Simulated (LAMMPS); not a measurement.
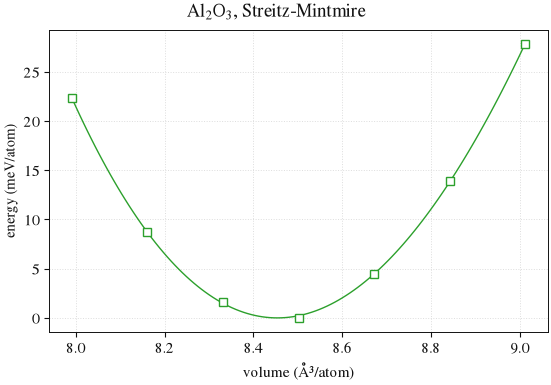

Plotted: energy against volume for Al₂O₃, space group R-3c (No. 167).

Starting cell:
```xyz
10
Lattice="2.3803 1.3742 4.3319 -2.3803 1.3742 4.3319 0.0000 -2.7485 4.3319" Properties=species:S:1:pos:R:3 pbc="T T T"
Al    0.0000    0.0000   11.0743
Al    0.0000    0.0000    8.4191
Al    0.0000    0.0000    1.9213
Al    0.0000    0.0000    4.5765
O    -1.6503   -0.1099    5.4148
O     0.7300    1.4841    5.4148
O     0.9203   -1.3742    5.4148
O     1.6503    0.1099    7.5808
O    -0.7300   -1.4841    7.5808
O    -0.9203    1.3742    7.5808
```

Calculation (LAMMPS 22 Jul 2025 update 4): interatomic potential or force field; energies at scaled volumes of the given cell, shape and fractions fixed unless a setting frees them, counted from the fit's minimum, third-order Birch-Murnaghan fit.

method Streitz-Mintmire; potentials AlO.streitz.

From this curve and the settings, what does the calculation give for the pressure at the same points?

The pressure falls from 17.20 GPa at volume 7.9917 Å³/atom to −15.49 GPa at 9.0119 Å³/atom, and changes sign near 8.42 Å³/atom.

```json
{"volume (Å³/atom)": "7.9917", "pressure (GPa)": "17.20"}
{"volume (Å³/atom)": "8.1617", "pressure (GPa)": "9.22"}
{"volume (Å³/atom)": "8.3318", "pressure (GPa)": "3.19"}
{"volume (Å³/atom)": "8.5018", "pressure (GPa)": "-3.06"}
{"volume (Å³/atom)": "8.6718", "pressure (GPa)": "-7.57"}
{"volume (Å³/atom)": "8.8419", "pressure (GPa)": "-11.31"}
{"volume (Å³/atom)": "9.0119", "pressure (GPa)": "-15.49"}
```

Keep in mind: shape and atomic fractions are frozen while scaling, which makes layered, chain and framework solids too stiff.

Timing: the LAMMPS run behind this needed 0.49 s on one thread of Arm Neoverse V2. Command: `lmp -in in.lammps -log none -nocite`. The host was shared with other jobs.
